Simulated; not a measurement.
# A point defect in Si: Li interstitial

A defect calculation: Li interstitial in Si, supercell of 16 sites, in the charges +1, 0.

Method: DFT PBE, scalar-relativistic, plane waves, PAW.

### 1 Starting point

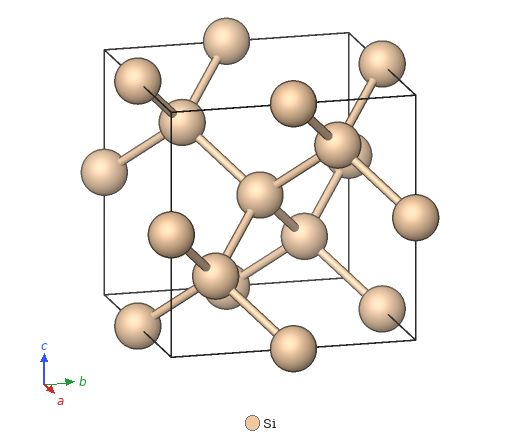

Start, viewed slightly off an axis; silicon light orange. The cell drawn here is the conventional one.

As a file:

```
CELL_PARAMETERS angstrom
0.00000 2.72185 2.72185
2.72185 0.00000 2.72185
2.72185 2.72185 0.00000
ATOMIC_POSITIONS crystal
Si 0.75000 0.75000 0.75000
Si 0.50000 0.50000 0.50000
```

The structure comes from the Materials Project (structure only).

### 2 Probe: one point at the start

The input, input.yaml:

```yaml
crystal:
  lattice:
    - [0.0, 2.72185119, 2.72185119]
    - [2.72185119, 0.0, 2.72185119]
    - [2.72185119, 2.72185119, 0.0]
  atoms:
    - { symbol: Si, position: [0.75, 0.75, 0.75] }
    - { symbol: Si, position: [0.5, 0.5, 0.5] }
basis:
  ecutwfc: 420
kpoints:
  mp_grid: { grid: [6, 6, 6] }
hamiltonian:
  xc: pbe
scf:
  occupations: { method: gaussian, width: 0.1 }
output:
  forces: true
  stress: true
  eigenvalues: true
```

The run is started by

```sh
$ dft run input.yaml --threads 4 --pin off --max-ram 8192MiB --backend cpu --events-out ev --progress --plain --runs-dir out
```

Log (excerpt; [...] marks lines left out):

```text
[...]
SCF converged after 6 iterations
Free energy (F): -1271.594045 eV
[...]
E sigma→0 (E₀):  -1271.594045 eV
Fermi energy:    6.515569 eV
[...]
--- Forces (eV/Å), atoms counted from 1 ---
  atom   1  Si     0.00000000     0.00000000    -0.00000000
  atom   2  Si    -0.00000000    -0.00000000    -0.00000000
[...]
--- Stress (GPa, compression-positive) ---
        1.405458       0.000000      -0.000000
        0.000000       1.405458      -0.000000
       -0.000000      -0.000000       1.405458
  P = ⅓ Tr σ = 1.4055 GPa (14.055 kbar)
--- Band table (eV; the first three rows and the last of 16) ---
  k-point 0: bands = ["-5.7515", "6.1624", "6.1624", "6.1624", "8.7170", "8.7170", "8.7170", "9.4446"]
[...]
```

It took 0.5 s on 4 threads of Arm Neoverse V1, shared host; peak memory 0.26 GiB.

Read-out: pressure 1.4 GPa, largest force 0.00 eV/Å, gap on this mesh 0.72 eV. By this gap the next run takes a mesh of 8×8×8 and a smearing of 0.02 eV.

### 3 Relaxing cell and atoms

Changes to input.yaml since step 2:

```diff
@@ -11,3 +11,3 @@
 kpoints:
-  mp_grid: { grid: [6, 6, 6] }
+  mp_grid: { grid: [8, 8, 8] }
 hamiltonian:
@@ -15,3 +15,3 @@
 scf:
-  occupations: { method: gaussian, width: 0.1 }
+  occupations: { method: gaussian, width: 0.02 }
 output:
@@ -20 +20,6 @@
   eigenvalues: true
+relax:
+  adjacent_minimum: "off"
+  f_tol: 0.005
+  max_steps: 80
+  cell: { stress_tol: 0.05 }
```

The run is started by

```sh
$ dft run input.yaml --threads 4 --pin off --max-ram 8192MiB --backend cpu --events-out ev --progress --plain --runs-dir out
```

Log:

```text
Warning: RAYON_NUM_THREADS=4 ignored (pool sized by the plan → 4); use --threads N
Engine: dft, aarch64-unknown-linux-gnu
Pseudopotentials: kind: paw
Pseudopotential: Si, paw, valence charge 4, recommended cutoff 420 eV (normal), Si.paw
Functional definition: PBE
  parameter kappa = 0.804
  parameter beta = 0.06672455060314922
  exchange = pbe_x(kappa = kappa, mu = beta*pi^2/3)
  correlation = pbe_c(beta = beta)
Crystal: 2 atoms, lattice volume = 40.330 Å³
Basis set: ecut = 420 eV, 749 PW (Γ), exchange–correlation on 54×54×54 points (8 copies of the dense FFT grid, shifted against one another)
Bands: 8, of which v1, the nominal top of the filled ones, is band 4 counted from 1 (3 counted from 0)
Symmetry: 48 space group operations
Space group: Fd-3m (ITA 227), of the structure as read, at distance tolerance 3.4e-5 Å
k-points: 29 of 512
Non-local potential: Si, projectors of the file, l = 0: 2, l = 1: 2, l = 2: 2
PAW form: soft (Blöchl's): semilocal exchange-correlation on the pseudo side does not see the compensation charge
PAW one-centre angular grid: Si, 110 points (default); XC on 64 Gauss nodes
Initial density: superposition of atomic densities (neutral atoms: chi_scale 0, normalization atom), corrected by the library's trained network
Initial wavefunctions: pseudopotential atomic-orbital guess
Functional: x = pbe(κ = 0.804, μ = 0.2195149727645171), c = pbe(β = 0.06672455060314922)
SCF iter   1: F=—  HF=-1271.613622 eV  |F-HF|=—  |Δ(HF+E_count)|=         —  Δρ=1.14e-3  dr2=2.88e-4  ethr=1.77e-3  ⟨swp⟩=6.2  Hψ=2108  notcnv=0
preconditioner: auto → none  [insulator: Δε(μ)=0.625 eV  Ē_g=9.448 eV  σ=0.020 eV  W_gap=1.00  n_scr=8 (ndim 8)  ℏωp=16.5 eV  f_vac=0.000  D(μ)=0.00/eV (n_scr^D=0)  ε∞_Penn≈4.1]
SCF iter   2: F=—  HF=-1271.613993 eV  |F-HF|=—  |Δ(HF+E_count)|=   3.72e-4  Δρ=4.77e-4  dr2=4.71e-5  ethr=3.60e-6  ⟨swp⟩=2.1  Hψ=603  notcnv=0
SCF iter   3: F=—  HF=-1271.614035 eV  |F-HF|=—  |Δ(HF+E_count)|=   4.15e-5  Δρ=9.18e-5  dr2=2.16e-6  ethr=5.89e-7  ⟨swp⟩=2.1  Hψ=349  notcnv=0
SCF iter   4: F=—  HF=-1271.614036 eV  |F-HF|=—  |Δ(HF+E_count)|=   1.30e-6  Δρ=1.99e-5  dr2=1.20e-7  ethr=2.70e-8  ⟨swp⟩=2.0  Hψ=348  notcnv=0
iter 5 did not close the SCF: its close was put off for the readings that it lacked (scf_convergence_deferred on its scf_iter line)
SCF iter   5: F=-1271.614036 eV  HF=-1271.614036 eV  |F-HF|=8.12e-10  |Δ(HF+E_count)|=   2.68e-8  Δρ=2.52e-6  dr2=1.16e-9  ethr=1.50e-9  ⟨swp⟩=2.0  Hψ=348  notcnv=0
SCF iter   6: F=-1271.614036 eV  HF=-1271.614036 eV  |F-HF|=3.87e-12  |Δ(HF+E_count)|=  7.75e-10  Δρ=3.10e-7  dr2=2.45e-11  ethr=1.45e-11  ⟨swp⟩=1.1  Hψ=710  notcnv=0
SCF 1 converged in 6 iterations: F = -1271.614036 eV  dr2 = 2.45e-11
relax step   1: F+E_penalty+E_count = -1271.61403627 eV  Δ(F+E_penalty+E_count) = +0.000e0 eV  max|allowed force component| = 1.388e-17 eV/Å  Δτ_max = 0.0000 Å  P = +1.343 GPa  Ω = 40.330 Å³  (6 SCF iters, dr2 threshold 1.00e-7 eV, accepted)
[... 11 lines left out ...]
relax step   2: F+E_penalty+E_count = -1271.61628412 eV  Δ(F+E_penalty+E_count) = -2.248e-3 eV  max|allowed force component| = 5.320e-17 eV/Å  Δτ_max = 0.0000 Å  P = +0.318 GPa  Ω = 40.778 Å³  energy of the carried Pulay correction = -6.220e-5 eV  (4 SCF iters, dr2 threshold 2.00e-7 eV, accepted)
[... 16 lines left out ...]
relax step   4: F+E_penalty+E_count = -1271.61649663 eV  Δ(F+E_penalty+E_count) = -8.897e-5 eV  max|allowed force component| = 4.857e-17 eV/Å  Δτ_max = 0.0000 Å  P = +0.012 GPa  Ω = 40.919 Å³  stress off target by 1.15e-2 GPa  SCF on the basis re-selected at this cell (its energy is not comparable with the rows above)  (4 SCF iters)
[... 1 line left out ...]
SCF converged after 4 iterations
Free energy (F): -1271.616497 eV
Harris-Foulkes:  -1271.616497 eV  (|F-HF|=9.32e-12)
Internal energy: -1271.616497 eV  (E = F + TS)
E sigma→0 (E₀):  -1271.616497 eV
Fermi energy:    6.329239 eV
--- Per-component energies (eV) ---
  E_band       = 8.031159
  E_kinetic    = 80.156527
  E_local      = -56.161367  (includes V_loc(G=0)·N_el)
  E_nonlocal   = 51.743674
  E_hartree    = 15.187325
  E_xc         = -110.122673
  E_vxc        = -93.154806  (∫ρ·V_xc dr)
  E_paw        = -1025.533991  (= ΣΔE_a)
  E_vpaw       = -4.927528  (= ΣTr[D̂ρ^β])
  E_aug_tail   = 0.000013  (compensation charges beyond the density's cutoff)
  E_ewald      = -226.886004
  E_smearing   = -0.000000  (= −TS)
  E_closure    = 0.000000  (closes the sum)
  Σ components = -1271.616497   (vs F -1271.616497, Δ=0.00e0)
--- Forces (eV/Å), atoms counted from 1 ---
  atom   1  Si     0.00000000     0.00000000     0.00000000
  atom   2  Si    -0.00000000    -0.00000000    -0.00000000
  max |Σ_I F_I| component: 2.08e-17 eV/Å
--- Stress (GPa, compression-positive) ---
        0.011541       0.000000      -0.000000
        0.000000       0.011541       0.000000
       -0.000000       0.000000       0.011541
  P = ⅓ Tr σ = 0.0115 GPa (0.115 kbar)
--- Band table (eV; the first three rows and the last of 29) ---
  k-point 0: bands = ["-5.8086", "6.0052", "6.0052", "6.0052", "8.5564", "8.5564", "8.5564", "9.1216"]
  k-point 1: bands = ["-5.6083", "4.4126", "5.7223", "5.7223", "8.4404", "8.9720", "8.9720", "10.5251"]
  k-point 2: bands = ["-5.0242", "2.1175", "5.2593", "5.2593", "7.9566", "9.4903", "9.4903", "12.7442"]
  k-point 28: bands = ["-1.5884", "-1.5884", "2.2449", "2.2449", "10.2743", "10.2743", "10.9285", "10.9285"]
--- Relaxed structure (3 steps of the walk, 3 accepted, 1 SCFs on fresh bases) ---
  F+E_penalty+E_count = -1271.61649663 eV   max|allowed force component| = 4.857e-17 eV/Å   (the final SCF, on the basis selected at the relaxed cell)
  cell:  # Å, volume = 40.9189 Å³
    - [4.84060343125081e-34, 2.735046882091512, 2.735046882091512]
    - [2.735046882091512, 8.088903102221748e-34, 2.735046882091512]
    - [2.735046882091512, 2.735046882091512, -4.904295581662006e-34]
  atoms:
    - { symbol: Si, position: [0.75, 0.75, 0.75] }
    - { symbol: Si, position: [0.49999999999999994, 0.49999999999999994, 0.49999999999999994] }
```

Wall time 1.6 s (4 threads of Arm Neoverse V1, shared host); peak memory 0.28 GiB.

The steps of the relaxation:

| step | E - E(step 1) (eV/cell) | largest force component (eV/Å) | pressure (GPa) | volume (Å³) |
| --- | --- | --- | --- | --- |
| 1 | 0.0000 | 0.0000 | 1.34 | 40.33 |
| 2 | -0.0022 | 0.0000 | 0.32 | 40.78 |
| 3 | -0.0024 | 0.0000 | 0.01 | 40.92 |
| 4 | -0.0025 | 0.0000 | 0.01 | 40.92 |

Step 1 is the start. Step 4 repeats the geometry before it on a plane-wave basis chosen anew for that cell, so its energy need not be comparable with the rows above.

Lengths and angles in the start's conventional setting:

|  | before | after | change |
| --- | --- | --- | --- |
| a (Å) | 5.444 | 5.470 | +0.5 % |
| b (Å) | 5.444 | 5.470 | +0.5 % |
| c (Å) | 5.444 | 5.470 | +0.5 % |
| volume (Å³/atom) | 20.16 | 20.46 | +1.5 % |
| shortest distance (Å) | 2.357 | 2.369 | +0.5 % |
| space group (0.01 Å) | Fd-3m | Fd-3m | same |

Forces and stress were held to the start's 48 operations: a distortion of lower symmetry was not tested.

### 4 Variant: symmetry.detect false, occupations.method tetrahedron, width left out

Changes to input.yaml since step 3:

```diff
@@ -8,2 +8,3 @@
     - { symbol: Si, position: [0.5, 0.5, 0.5] }
+  symmetry: { detect: false }
 basis:
@@ -15,7 +16,7 @@
 scf:
-  occupations: { method: gaussian, width: 0.02 }
+  occupations: { method: tetrahedron }
 output:
   forces: true
+  eigenvalues: true
   stress: true
-  eigenvalues: true
 relax:
```

The run is started by

```sh
$ dft run input.yaml --threads 4 --pin off --max-ram 8192MiB --backend cpu --events-out ev --progress --plain --runs-dir out
```

Log (excerpt; [...] marks lines left out):

```text
Warning: relax: with tetrahedron occupations the Hellmann–Feynman forces and the energy need not agree along the walk (scf.occupations.method in the input reference, under Limitations); prefer a smearing scheme for the relaxation and re-run the relaxed geometry with tetrahedron [...]
Warning: output.forces, output.stress, relax.cell or npt_langevin: where a Kohn–Sham band that disperses or a degenerate level is filled in part under the method tetrahedron, the forces or the stress that this run publishes need not agree with its energy (scf.occupations.method in the [...]
Warning: RAYON_NUM_THREADS=4 ignored (pool sized by the plan → 4); use --threads N
the start keeps a symmetry that the run doesn't impose, so 2 atoms are moved at random by 1.00e-2 Å, to let the relaxation leave a saddle point. relax.escape_saddle: false keeps them in place
[...]
WARN: the relaxation ended near the 48 symmetry operations of its rattled start. A stable structure does so, and so can a saddle point along a move or strain that wasn't checked. `relax.random_displacement` or `relax.escape_saddle: true` tries the moves, and a distorted `crystal.lattice` a strain
[...]
--- Stress (GPa, compression-positive) ---
        0.004134      -0.000144      -0.000409
       -0.000144       0.004262      -0.000046
       -0.000409      -0.000046       0.004149
  P = ⅓ Tr σ = 0.0042 GPa (0.042 kbar)
--- Band table (eV; the first three rows and the last of 260) ---
  k-point 0: bands = ["-5.8089", "6.0043", "6.0043", "6.0044", "8.5555", "8.5555", "8.5556", "9.1199"]
[...]
--- Relaxed structure (4 steps of the walk, 4 accepted, 1 SCFs on fresh bases) ---
  F+E_penalty+E_count = -1271.61649634 eV   max|allowed force component| = 1.204e-4 eV/Å   (the final SCF, on the basis selected at the relaxed cell)
  cell:  # Å, volume = 40.9223 Å³
    - [2.0182721252970792e-6, 2.7351198794756075, 2.735123080441818]
    - [2.735125198888631, 3.1536745678823767e-7, 2.7351247833464867]
    - [2.7351241600141094, 2.735120543505755, 1.3542419780798116e-6]
  atoms:
    - { symbol: Si, position: [0.7498680650099568, 0.7505407509217819, 0.7499681371364124] }
    - { symbol: Si, position: [0.49986626366956105, 0.5005414239467716, 0.49996685018105835] }
```

It took 13 s on 4 threads of Arm Neoverse V1, shared host; peak memory 0.43 GiB.

```
    run     ending       energy change  pressure (GPa)  gap (eV)  force (eV/Å)  cycles   time
 step 3  converged                   0             0.0      0.65          0.00       -  1.6 s
variant  converged  0.0 meV/atom (σ→0)             0.0      0.65          0.00      28   13 s
```

Changing the use of symmetry and smearing hardly moves the energy: 0.0 meV/atom. Cost: 13 s against 1.6 s.

### 5 Seeking the band edges of the host

The input, input.yaml:

```yaml
crystal:
  lattice:
    - [0.0, 2.7350468821, 2.7350468821]
    - [2.7350468821, 0.0, 2.7350468821]
    - [2.7350468821, 2.7350468821, 0.0]
  atoms:
    - { symbol: Si, position: [0.75, 0.75, 0.75] }
    - { symbol: Si, position: [0.5, 0.5, 0.5] }
basis:
  ecutwfc: 420
  xc_grid: 2
kpoints:
  mp_grid: { grid: [8, 8, 8] }
  band_path: { path: [VBM, CBM], npoints: 2 }
hamiltonian:
  xc: pbe
scf:
  occupations: { method: gaussian, width: 0.01 }
output:
  forces: true
  stress: true
  eigenvalues: true
```

The run is started by

```sh
$ dft run input.yaml --threads 4 --pin off --max-ram 8192MiB --backend cpu --events-out ev --progress --plain --runs-dir out
```

Log (excerpt; [...] marks lines left out):

```text
Warning: RAYON_NUM_THREADS=4 ignored (pool sized by the plan → 4); use --threads N
[...]
Pseudopotentials: kind: paw
Pseudopotential: Si, paw, valence charge 4, recommended cutoff 420 eV (normal), Si.paw
Functional definition: PBE
[...]
Crystal: 2 atoms, lattice volume = 40.919 Å³
Basis set: ecut = 420 eV, 821 PW (Γ), exchange–correlation on 54×54×54 points (8 copies of the dense FFT grid, shifted against one another)
[...]
--- Forces (eV/Å), atoms counted from 1 ---
  atom   1  Si    -0.00000000    -0.00000000     0.00000000
  atom   2  Si    -0.00000000     0.00000000    -0.00000000
[...]
--- Stress (GPa, compression-positive) ---
        0.011548       0.000000      -0.000000
       -0.000000       0.011548      -0.000000
       -0.000000      -0.000000       0.011548
  P = ⅓ Tr σ = 0.0115 GPa (0.115 kbar)
--- Band table (eV; the first three rows and the last of 29) ---
  k-point 0: bands = ["-5.8086", "6.0052", "6.0052", "6.0052", "8.5564", "8.5564", "8.5564", "9.1216"]
[...]
```

Wall time 1.8 s (4 threads of Arm Neoverse V1, shared host); peak memory 0.27 GiB.

bands.tsv puts the valence top at k = (0.000, 0.000, 0.000) and the conduction bottom at (0.000, 0.419, 0.419) (fractions of the reciprocal vectors), 0.608 eV apart.

(Part 1 of 3 ends here.)
